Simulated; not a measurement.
# Relaxation around Ta on the B site in BP

Ta on the B site in BP, a crystal with space group F4̄3m: neutral, in a supercell of 54 atoms whose total spin moment was set to 2 μB. The atoms were relaxed with r²SCAN.

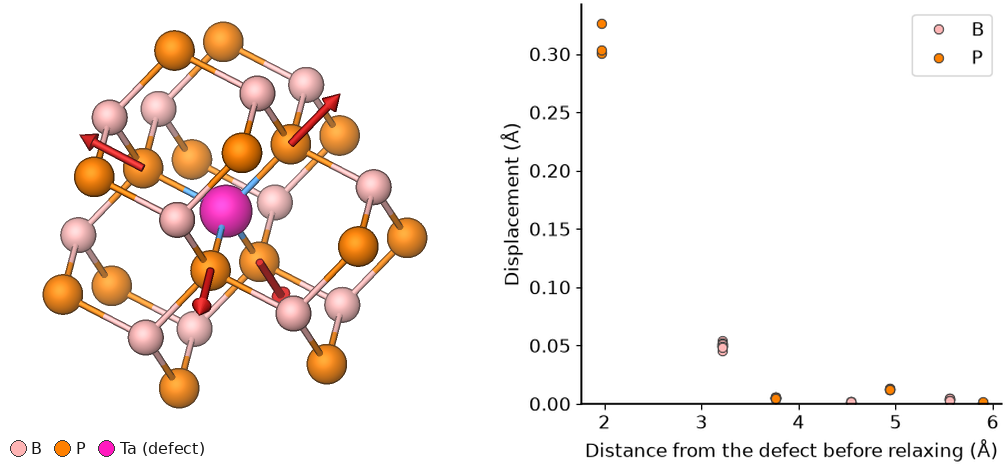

Left: the surroundings of the defect before relaxing, with arrows 5 times as long as the displacements. Right: how far each other atom moves.

The nearest neighbours of the Ta atom are four P. Their distance from it grows from 1.96 to 2.27 Å on average. The largest displacement of another atom is 0.33 Å; beyond 4.8 Å, half the shortest distance between a defect and its periodic image, no atom moves by more than 0.02 Å.

Run time: 5.6 min on 4 threads of Arm Neoverse V1, shared host (relaxation of atoms, r2SCAN, spin-polarised, TaB26P27, 54 atoms, k-mesh 2×2×2, cutoff 500 eV).
